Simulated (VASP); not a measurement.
# Band structure of InSe

InSe in the trigonal space group R3m; a = 4.000 Å and c = 24.950 Å. These bands were taken from an SCAN calculation by VASP (4 × 4 × 4 k-points). Zero is the top of the valence band.

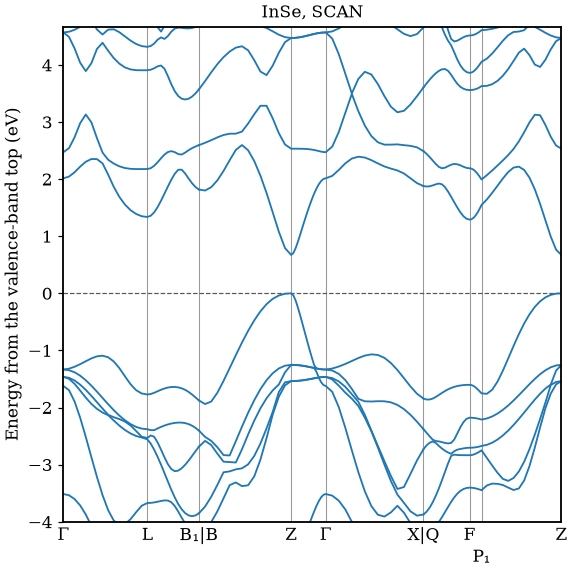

Both band edges lie at Z on this path. The smallest gap on the path, 0.67 eV, is a vertical one to within 0.01 eV. No spin–orbit coupling is included, which for In changes the bands noticeably.

Measured cost: 14 min on 8 MPI ranks of AMD EPYC 7R43 (Zen 3), shared host (VASP, SCF and bands, SCAN, InSe, 4 atoms, k-mesh 4×4×4, cutoff 400 eV).
